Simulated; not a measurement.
# CsCl-type LaMg, displaced supercell: how far the plane-wave cutoff must go

A convergence test: the same geometry at several values of the plane-wave cutoff.

Program: an electronic-structure code. Level of theory: Kohn-Sham DFT, LDA, PAW, plane waves. Results are calculated unless marked as measured.

## 1. The starting structure

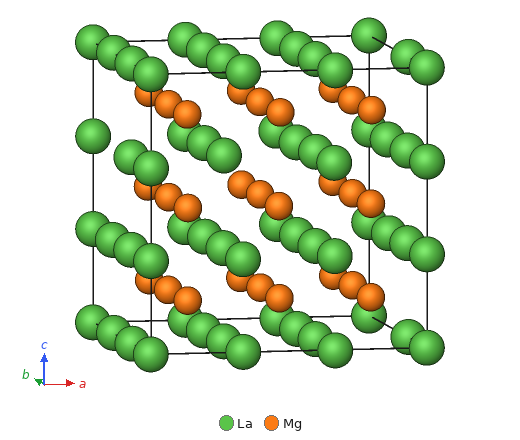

The cell as given, slightly off an axis (lanthanum green, magnesium orange). Some periodic images of atoms are drawn too.

The cell holds 54 atoms: 27 La and 27 Mg. Its edges and angles: a = 11.895 Å, b = 11.895 Å, c = 11.895 Å, α = 90.0°, β = 90.0°, γ = 90.0°. CsCl-type LaMg (a = 3.965 A), 3 x 3 x 3 conventional cells; every coordinate displaced by a Gaussian of 0.02 A.

## 2. Running it

ASE makes the structure inside the script; the seeds are typed, so the same atoms come back each time. The 2×2×2 mesh is chosen so that along the periodic directions points times cell width come to 23.7 Å or more. A smearing of 0.15 eV suits a metal, where levels crowd the Fermi level. The highest cutoff serves as the reference; forces are the test that matters for later relaxations, while absolute energies converge more slowly and partly cancel in differences.

Input file scan.py:

```python
import time
import warnings
import numpy as np
from ase.build import bulk
import dft as az

warnings.simplefilter("ignore", az.DeckWarning)
u = bulk('LaMg', 'cesiumchloride', a=3.965, cubic=True)
atoms = u.repeat([3, 3, 3])
atoms.rattle(0.02, seed=70000)
atoms.wrap()
print(f"{len(atoms)} atoms ({atoms.get_chemical_formula()}), volume {atoms.get_volume():.1f} A^3")

base = (
    az.Crystal.from_ase(atoms)
    .calculation()
    .functional("lda")
    .kpoints(2, 2, 2)
    .occupations("methfessel_paxton", width=0.15)
    .forces()
    .band_table()
)

def gap_of(report):
    e = np.concatenate(report["eigenvalues_ev"]); f = np.concatenate(report["occupations"])
    f = f / f.max()  # a half-filled level counts on both sides, so the gap is then zero
    return e[f > 0.3].max(), e[f < 0.7].min()

rows = []
for cutoff in [250, 320, 420, 520]:
    start = time.time()
    try:
        r = base.basis(cutoff).run(threads=4).report
    except az.DftError as error:
        print(cutoff, 'failed:', str(error)[:110])
        continue
    homo, lumo = gap_of(r)
    rows.append((cutoff, r['free_energy_ev'] / len(atoms), np.array(r['forces_ev_ang']), max(lumo - homo, 0), np.nan, r['n_iterations'], time.time() - start))
    print(cutoff, f"F = {r['free_energy_ev']:.4f} eV, {r['n_iterations']} iterations, {time.time() - start:.0f} s", flush=True)

ref = rows[-1]
scale = np.sqrt(np.mean(ref[2] ** 2))
print(f"r.m.s. force of the reference: {scale:.3f} eV/A")
print("  cutoff  dE (meV/atom)  dF rms (meV/A)  dF (%)  gap (eV)  iter  time (s)")
for name, e, f, gap, p, n, t in rows:
    df = np.sqrt(np.mean((f - ref[2]) ** 2))
    print(f"{str(name):>8s} {1000 * (e - ref[1]):14.2f} {1000 * df:15.2f} {100 * df / scale:7.2f} {gap:9.3f} {n:5d} {t:9.1f}")
```

Run with:

```sh
python scan.py
```

What it wrote:

```text
54 atoms (La27Mg27), volume 1683.0 A^3
250 F = -215389.3976 eV, 8 iterations, 65 s
320 F = -215401.0998 eV, 8 iterations, 98 s
420 F = -215401.8319 eV, 8 iterations, 142 s
RunWarning: concurrent solve slots capped 4 → 2: at 4 slots the entry's largest phase would hold 15.73 GiB against the 13.95 GiB of host memory that it is priced against; at 2 slots it would hold 10.02 GiB; 3 slots would fit too [...]
520 F = -215401.8387 eV, 8 iterations, 192 s
r.m.s. force of the reference: 0.059 eV/A
  cutoff  dE (meV/atom)  dF rms (meV/A)  dF (%)  gap (eV)  iter  time (s)
     250         230.39            1.12    1.91     0.000     8      64.6
     320          13.68            0.19    0.33     0.000     8      98.4
     420           0.13            0.02    0.03     0.000     8     141.9
     520           0.00            0.00    0.00     0.000     8     192.2
```

Run time: 8.3 min. Hardware: 4 threads of Arm Neoverse V2, shared host; peak memory 12 GiB.

## 3. What the run shows

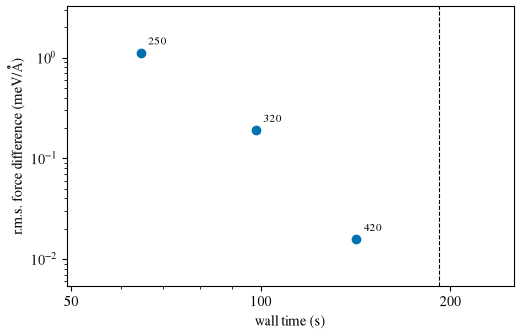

Force difference against time; the dashed line is the time of the reference run (520).

## 4. What came out

| Property | Result |
| --- | --- |
| reference run | 520, 3.2 min |
| r.m.s. force component of the reference | 0.0585 eV/Å |
| largest r.m.s. force difference | 1.12 meV/Å (250) |
| smallest r.m.s. force difference | 0.0157 meV/Å (420) |
| energy differences | 0.126 to 230 meV/atom |

What this shows: The cheapest setting whose forces lie within 1 % of the reference is 320 eV, at 0.51 times the reference's time. Bands overlap or touch in every run, so the cell is a metal at this level and any non-zero gap printed is a spacing between sampled levels. A metal needs a dense mesh, and this one wasn't tested. The library's default PAW files were made with PBE. Notices that the program raised in these runs, those on memory apart (the script silences some of them): cutoff below recommended.

[Logs are printed without paths, hosts, clocks, repeated set-up lines and the standing remarks that a program may print on its own settings, such as how far it seeks lower states.]

[Hosts, paths, dates, database ids (printed as entryN), source tags and the programs' standing remarks are cut or masked in the printed files.]

[Scripts of this kind were picked in part by their result: those with far moves, changed bonds, near-zero gaps or large misses at database cells are mostly left out.]
